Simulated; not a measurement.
# Infrared spectrum of KCl from first principles

KCl, cubic, space group Pm3̄m (No. 221); a = 3.635 Å. The modes were computed with LDA by linear response (a plane-wave cutoff of 871 eV and 6 × 6 × 6 k-points), at the computed lattice constants. Each line is drawn with a width of 6 cm⁻¹, chosen for the plot; the lines are those of transverse modes, and the longitudinal ones of polar modes lie higher.

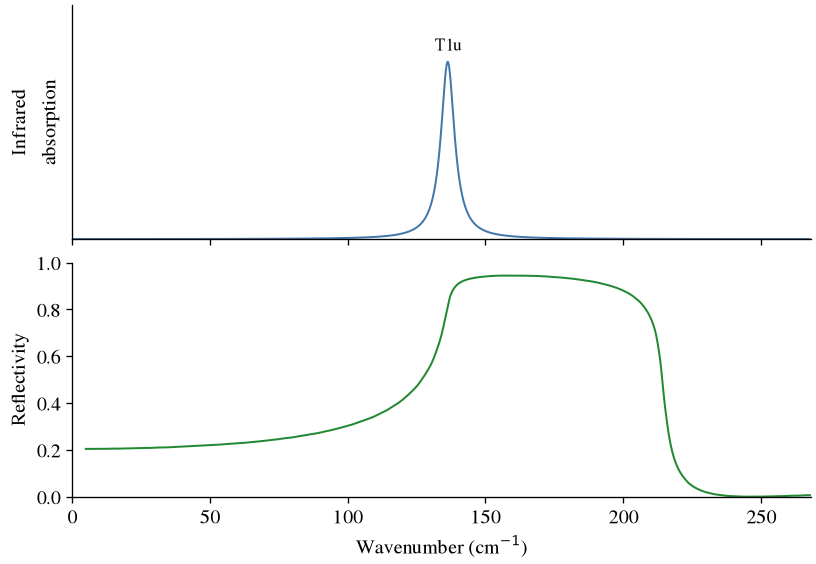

With two atoms in the primitive cell there are 3 optical modes. The two transverse ones lie at 136.3 cm⁻¹; the longitudinal one is lifted by its electric field. The crystal has a centre of inversion, so no mode shows in both spectra. The vibrations raise the dielectric constant from 2.83 (electrons alone) to 6.99. By the Lyddane–Sachs–Teller relation the longitudinal partner of the single infrared mode then lies at 214 cm⁻¹. More than 80 % of the light is reflected from about 135 to 210 cm⁻¹: the reststrahlen band. The reflectivity treats each mode as an oscillator whose damping is assumed to be 2 % of its frequency.

KCl normally takes another structure (Fm3̄m).

Cost of the run (DFPT phonons and Raman tensors, LDA, KCl, 2 atoms, k-mesh 6×6×6, cutoff 870.8 eV): 1.9 min of wall time on 2 threads of Arm Neoverse N1, shared host.
